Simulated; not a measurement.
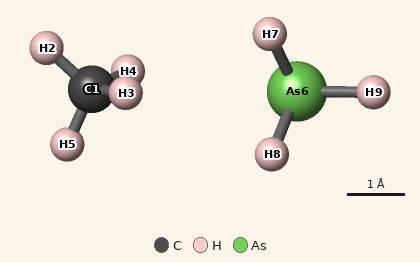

*The structure as given in the input (ball-and-stick view, seen at a tilt; atoms are numbered from 1 in the order of the input).*

## Run report: CH₇As, geometry relaxation

System: CH₇As, SMILES C.[AsH3].
Method: RKS PBE-D4/def2-SVP.

Figures and captions count atoms from 1; the log counts them from 0 in places.

Input
```yaml
crystal:
  periodic: [false, false, false]
  atoms:
    - {symbol: C, position_ang: [-0.186600, -0.182400, -1.640700]}
    - {symbol: H, position_ang: [0.420500, -0.542500, -2.462600]}
    - {symbol: H, position_ang: [0.369900, 0.556700, -1.074800]}
    - {symbol: H, position_ang: [-0.444300, -1.014000, -0.989500]}
    - {symbol: H, position_ang: [-1.090500, 0.268000, -2.029700]}
    - {symbol: As, position_ang: [-0.163000, -0.285900, 1.964300]}
    - {symbol: H, position_ang: [1.233300, -0.155800, 1.419200]}
    - {symbol: H, position_ang: [-0.452500, 1.116200, 1.530600]}
    - {symbol: H, position_ang: [0.313300, 0.239800, 3.283200]}
basis:
  gaussian: {orbitals: def2-SVP}
hamiltonian: {xc: pbe, dispersion: d4}
relax: {f_tol: 0.03, max_steps: 250}
```

Launch command:
```bash
dft run in.yaml --threads 4 --pin off --events-out ev --progress --plain --max-ram 9574MiB
```

The program's output
```
Functional definition: PBE
  name "PBE"
  cite "Perdew, Burke & Ernzerhof, Phys. Rev. Lett. 77, 3865 (1996) doi:10.1103/PhysRevLett.77.3865"
  parent pbe
  parameter kappa = 0.804
  parameter beta = 0.06672455060314922
  exchange = pbe_x(kappa = kappa, mu = beta*pi^2/3)
  correlation = pbe_c(beta = beta)
927 factors; their error is unknown
mean field evaluation 1: about -61966.3078 eV, gradient 5.1e1 eV
mean field evaluation 2: about -61960.8124 eV, gradient 6.4e1 eV
mean field evaluation 4: about -61972.6153 eV, gradient 1.1e0 eV
mean field evaluation 8: about -61972.5710 eV, gradient 2.6e-2 eV
mean field -61972.57097946 eV, -2277.4499769777 hartree, gradient 5.9e-5 eV, S^2 0.000000; 0 other end points of the search recorded, 0 dependent functions left out
the calculation of the forces begins
reference -61972.57101059 eV, -2277.4499781217 hartree; 23, 23 occupied and 58, 58 virtual orbitals, 927 factors
relax step   1: F+E_penalty+E_count = -61972.67111633 eV  Δ(F+E_penalty+E_count) = +0.000e0 eV  max|allowed force component| = 8.618e-1 eV/Å  Δτ_max = 0.0000 Å  (22 SCF iters, accepted)
these checks for a lower state are left out or cut short: starts, cluster_reference, orbital_swaps, neighbouring_geometries, increment
927 factors; their error is unknown
mean field evaluation 16: about -61972.7152 eV, gradient 2.5e-2 eV
mean field -61972.66469738 eV, -2277.4534210477 hartree, gradient 6.3e-6 eV, S^2 0.000000; 0 other end points of the search recorded, 0 dependent functions left out
the calculation of the forces begins
reference -61972.66472909 eV, -2277.4534222131 hartree; 23, 23 occupied and 58, 58 virtual orbitals, 927 factors
relax step   2: F+E_penalty+E_count = -61972.75783206 eV  Δ(F+E_penalty+E_count) = -8.672e-2 eV  max|allowed force component| = 2.991e-1 eV/Å  Δτ_max = 0.1908 Å  (26 SCF iters, accepted)
these checks for a lower state are left out or cut short: starts, cluster_reference, orbital_swaps, neighbouring_geometries, increment
927 factors; their error is unknown
mean field -61972.67185011 eV, -2277.4536839059 hartree, gradient 6.0e-6 eV, S^2 0.000000; 0 other end points of the search recorded, 0 dependent functions left out
the calculation of the forces begins
reference -61972.67188186 eV, -2277.4536850726 hartree; 23, 23 occupied and 58, 58 virtual orbitals, 927 factors
relax step   3: F+E_penalty+E_count = -61972.76485836 eV  Δ(F+E_penalty+E_count) = -7.026e-3 eV  max|allowed force component| = 1.834e-2 eV/Å  Δτ_max = 0.0333 Å  (26 SCF iters, accepted)
927 factors; their error is unknown
mean field evaluation 32: about -61960.9215 eV, gradient 6.4e1 eV
```

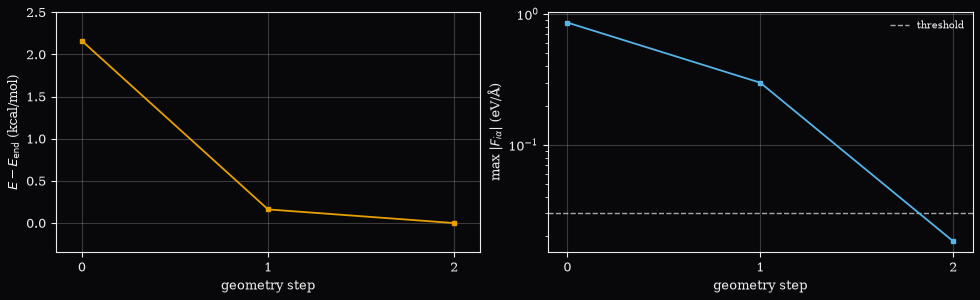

*Progress of the relaxation, step by step (the first geometry is step 0 here and step 1 in the log).*

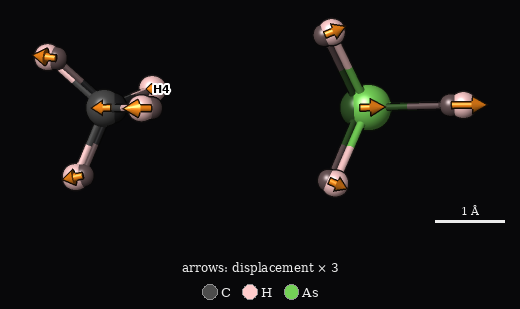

*Start (faint) and end (solid) with the displacements as orange arrows, magnified 3 times (ball-and-stick view, seen at a tilt). The two geometries are laid on each other by the best rigid fit.*

Over 2 geometry steps the energy falls by 2.16 kcal/mol. The largest force component goes from 0.86 to 0.018 eV/Å. The atom that moves furthest after the best rigid fit is H9 (0.18 Å). By element the largest moves are H 0.18 Å, As 0.13 Å, C 0.10 Å. Among the contacts that change: As6–H7 1.505 → 1.540 Å, C1–H2 1.083 → 1.106 Å, C1–H4 1.087 → 1.106 Å. (Atoms are counted from 1 in the order of the input.)

```
mean field -61972.67185011 eV, -2277.4536839059 hartree, gradient 5.9e-6 eV, S^2 0.000000; 1 other end points of the search recorded, 0 dependent functions left out
the calculation of the forces begins
reference -61972.67188186 eV, -2277.4536850726 hartree; 23, 23 occupied and 58, 58 virtual orbitals, 927 factors
Total energy: -61972.76489010 eV, -2277.4571030625 hartree
Atom 0 at    -0.193578    -0.185634    -1.743423 Å, force     0.009128    -0.000254     0.018339 eV/Å
Atom 1 at     0.403373    -0.588371    -2.582325 Å, force     0.003915    -0.006028    -0.009588 eV/Å
Atom 2 at     0.389802     0.593767    -1.218408 Å, force     0.000828     0.001560    -0.001307 eV/Å
Atom 3 at    -0.437448    -1.003362    -1.039077 Å, force    -0.002150    -0.000678    -0.000309 eV/Å
Atom 4 at    -1.129557     0.255163    -2.132556 Å, force    -0.014589     0.006182    -0.008102 eV/Å
Atom 5 at    -0.149991    -0.282061     2.096974 Å, force    -0.002270    -0.006390    -0.002508 eV/Å
Atom 6 at     1.276336    -0.177914     1.526497 Å, force     0.001776     0.005686     0.002593 eV/Å
Atom 7 at    -0.480905     1.145980     1.625335 Å, force     0.004503    -0.000506    -0.002867 eV/Å
Atom 8 at     0.322068     0.242531     3.466983 Å, force    -0.001140     0.000429     0.003750 eV/Å
Dipole moment:     0.048060     0.063887    -0.003686 e Å
```

Trajectory as extended XYZ (Å, eV, eV/Å), 3 frames, from step=1 to step=3
```
9
Properties=species:S:1:pos:R:3:forces:R:3 step=1 energy=-61972.67112
C    -0.1866   -0.1824   -1.6407    0.0303  -0.0755   0.0827
H     0.4205   -0.5425   -2.4626    0.4478  -0.2602  -0.5884
H     0.3699    0.5567   -1.0748    0.3898   0.5124   0.3455
H    -0.4443   -1.0140   -0.9895   -0.1761  -0.5092   0.3653
H    -1.0905    0.2680   -2.0297   -0.6980   0.3344  -0.2860
As   -0.1630   -0.2859    1.9643   -0.5107  -0.8618  -0.1471
H     1.2333   -0.1558    1.4192    0.5949  -0.0563  -0.2752
H    -0.4525    1.1162    1.5306   -0.2759   0.7327  -0.3016
H     0.3133    0.2398    3.2832    0.1977   0.1836   0.8048
9
Properties=species:S:1:pos:R:3:forces:R:3 step=2 energy=-61972.75783
C    -0.1946   -0.1893   -1.7404    0.0118  -0.0237   0.0503
H     0.4059   -0.5716   -2.5788    0.1074  -0.0687  -0.1574
H     0.3828    0.5719   -1.1942    0.1007   0.1331   0.0851
H    -0.4442   -1.0191   -1.0604   -0.0421  -0.1241   0.1008
H    -1.1216    0.2603   -2.1240   -0.1800   0.0856  -0.0794
As   -0.1382   -0.2604    2.0971   -0.1897  -0.2991  -0.0862
H     1.2788   -0.1793    1.5139    0.0796   0.0674   0.0134
H    -0.4885    1.1514    1.6131    0.0416   0.1213   0.0138
H     0.3197    0.2362    3.4739    0.0707   0.1082   0.0595
9
Properties=species:S:1:pos:R:3:forces:R:3 step=3 energy=-61972.76486
C    -0.1936   -0.1856   -1.7434    0.0091  -0.0003   0.0183
H     0.4034   -0.5884   -2.5823    0.0039  -0.0060  -0.0096
H     0.3898    0.5938   -1.2184    0.0008   0.0016  -0.0013
H    -0.4374   -1.0034   -1.0391   -0.0022  -0.0007  -0.0003
H    -1.1296    0.2552   -2.1326   -0.0146   0.0062  -0.0081
As   -0.1500   -0.2821    2.0970   -0.0023  -0.0064  -0.0025
H     1.2763   -0.1779    1.5265    0.0018   0.0057   0.0026
H    -0.4809    1.1460    1.6253    0.0045  -0.0005  -0.0029
H     0.3221    0.2425    3.4670   -0.0011   0.0004   0.0037
```

Key numbers

```json
{"quantity": "outcome", "value": "converged"}
{"quantity": "total energy", "value": "−61972.7649 eV"}
{"quantity": "mean-field energy", "value": "−61972.6719 eV"}
{"quantity": "dispersion energy", "value": "−0.0930 eV"}
{"quantity": "SCF solution under orbital rotations", "value": "stable"}
{"quantity": "largest force (length of the vector) at the end", "value": "0.020 eV/Å"}
{"quantity": "dipole moment", "value": "0.38 D"}
{"quantity": "hardware", "value": "4 threads of AMD EPYC, 15 GiB of memory available, shared host"}
{"quantity": "wall time", "value": "0.85 s (CPU time 2.6 s)"}
{"quantity": "peak memory", "value": "0.13 GiB"}
```
